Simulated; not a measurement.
**Single-point calculation, with input and output: CH$_{5}$AsO (charge +1)**

CH$_{5}$AsO (AsH2(OMe)), charge +1, multiplicity 2, computed with UKS PBE0-D4/def2-TZVP.

The geometry comes from this level: B3LYP-D4/def2-TZVP.

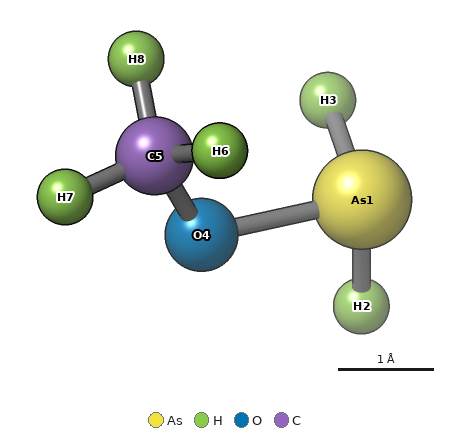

*The structure (ball-and-stick view, seen at a tilt; atoms are numbered from 1 in the order of the input).*

Bond lengths as drawn: As–H 1.53 to 1.54 Å, As–O 1.81 Å, C–H 1.09 to 1.10 Å and C–O 1.42 Å.

Input file
```yaml
crystal:
  periodic: [false, false, false]
  atoms:
    - {symbol: As, position_ang: [1.066226, 1.155298, 0.250828]}
    - {symbol: H, position_ang: [2.008504, 1.409030, -0.923330]}
    - {symbol: H, position_ang: [0.055753, 2.186794, -0.289008]}
    - {symbol: O, position_ang: [0.342893, -0.316450, -0.526889]}
    - {symbol: C, position_ang: [-0.664408, -0.967208, 0.230337]}
    - {symbol: H, position_ang: [-0.339112, -1.186236, 1.254691]}
    - {symbol: H, position_ang: [-0.885361, -1.909125, -0.272247]}
    - {symbol: H, position_ang: [-1.584477, -0.372103, 0.275629]}
basis:
  gaussian: {orbitals: def2-TZVP, initial_orbitals: start.molden}
total_charge: 1
magnetization: {spin_polarized: true, initial_magnetization: 1}
hamiltonian: {xc: pbe0, dispersion: d4}
scf: {omitted_lower_state_checks: [starts]}
output: {orbitals: {seedname: orbitals}}
```

Machine: 4 threads of Arm Neoverse V1, 23 GiB of memory available, shared host.

Run as:
```bash
dft run in.yaml --threads 4 --pin off --events-out ev --progress --plain --max-ram 3916MiB
```

Log
```
Functional definition: PBE0
  name "PBE0"
  cite "Adamo & Barone, J. Chem. Phys. 110, 6158 (1999) doi:10.1063/1.478522"
  cite "Perdew, Burke & Ernzerhof, Phys. Rev. Lett. 77, 3865 (1996) doi:10.1103/PhysRevLett.77.3865"
  parent pbe
  parameter a = 0.25
  parameter kappa = 0.804
  parameter beta = 0.06672455060314922
  exchange = (1 - a)*pbe_x(kappa = kappa, mu = beta*pi^2/3) + a*exact_x
  correlation = pbe_c(beta = beta)
these checks for a lower state are left out or cut short: starts
974 factors; their error is unknown
mean field evaluation 1: about -63985.0210 eV, gradient 1.1e2 eV
mean field evaluation 2: about -63986.9645 eV, gradient 2.5e0 eV
mean field evaluation 4: about -63987.2373 eV, gradient 3.4e-1 eV
mean field evaluation 8: about -63987.2375 eV, gradient 1.2e-5 eV
mean field -63987.23753200 eV, -2351.4876071935 hartree, gradient 4.2e-5 eV, S^2 0.759247; 0 other end points of the search recorded, 0 dependent functions left out
reference -63987.23755747 eV, -2351.4876081297 hartree; 26, 25 occupied and 114, 115 virtual orbitals, 974 factors
Total energy: -63987.32226257 eV, -2351.4907209847 hartree
Checks for a lower state left out: starts
```

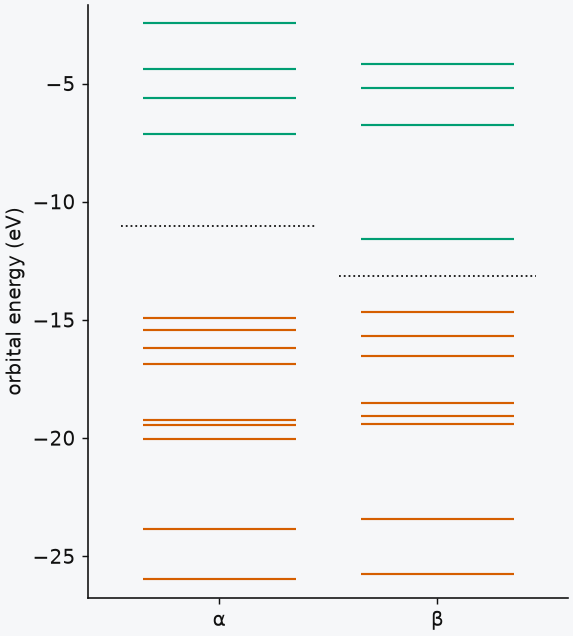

*Orbital energies near the frontier for α and β spins; the dotted line parts filled from empty levels, and levels within 0.02 eV of each other stand side by side.*

α: highest filled −14.92 eV, lowest empty −7.12 eV, 7.80 eV apart; β: highest filled −14.68 eV, lowest empty −11.56 eV, 3.12 eV apart.

Summary

```json
{"quantity": "outcome", "value": "converged"}
{"quantity": "total energy", "value": "−63987.3223 eV"}
{"quantity": "mean-field energy", "value": "−63987.2376 eV"}
{"quantity": "dispersion energy", "value": "−0.0847 eV"}
{"quantity": "⟨S²⟩", "value": "0.759"}
{"quantity": "SCF solution under orbital rotations", "value": "stable"}
{"quantity": "HOMO (either spin)", "value": "−14.68 eV"}
{"quantity": "LUMO (either spin)", "value": "−11.56 eV"}
{"quantity": "wall time", "value": "3 s (CPU time 10 s)"}
{"quantity": "peak memory", "value": "0.39 GiB"}
```
